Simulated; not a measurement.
EuMg2Sb2, space group P-3m1: site moment.

Method: PBE with U = 6 eV on Eu f; plane-wave spin-polarised DFT, collinear, default PAW files, self-consistent single point. Settings: cutoff 420 eV, 8×4×6 k-mesh, Fermi-Dirac occupations, smearing width 0.15 eV, search for lower states off, initial order antiferro q=(0,1/2,0) +-, supercell matrix ([1, 0, 0], [0, 2, 0], [0, 0, 1]), start orbitals atoms, starting moments 7 -7 0 0 0 0 0 0 0 0 μB. The program's warnings: anti translation declined. Functional: PBE with U = 6 eV on Eu f. The state is antiferromagnetic and need not be the lowest. The cell is a database entry; whether it is the phase that this substance takes at low temperature was not checked, so the results belong to this structure alone. The program's own search for lower states was off in the run that this rests on. The 4f shell is half filled, so it carries no orbital moment to first order.

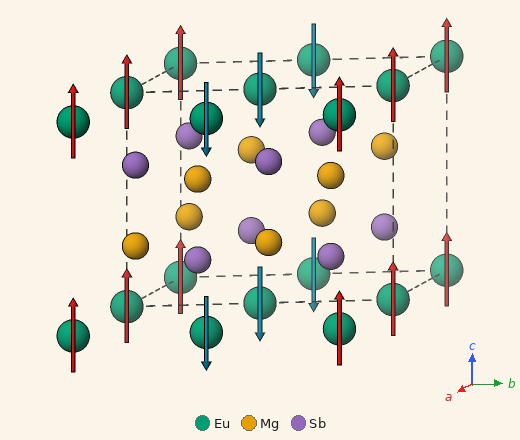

Site moment as arrows, the longest 6.95 μB. Up and down stand for the sign. Arrows give size and sign along the axis of quantisation, drawn up and down the page. The two directions have two colours. 2×1×1 cells are drawn. Some periodic images of atoms are drawn too.

Question: Describe the result.

By Hund's rule a half-filled 4f shell holds seven parallel spins, so Eu carries about 7 μB. Opposed moments of equal size cancel, so the cell has no net moment. Symmetry leaves 3 kinds of site among the 10 atoms, and equivalent atoms carry values of equal size. Of the site moment by atom, the largest in size is 6.95 μB, on Eu1.

Site moment by atom:

| atom | site moment (μB) |
| --- | --- |
| Eu1 | 6.95 |
| Eu2 | -6.95 |
| Mg3 | 0.00 |
| Mg4 | 0.00 |
| Mg5 | 0.00 |
| Mg6 | 0.00 |
| Sb7 | 0.00 |
| Sb8 | 0.00 |
| Sb9 | 0.00 |
| Sb10 | 0.00 |

The run (SCF, PBE+U, spin-polarised, EuMg2Sb2, 10 atoms, k-mesh 8×4×6, cutoff 420 eV) took 2.5 min on 4 threads of Arm Neoverse V1, shared host.

[Hosts, paths, dates, database ids (printed as entryN), source tags and the programs' standing remarks are cut or masked in the printed files.]

[Where a cell is said to come from a database of computed structures, the database is the Materials Project.]
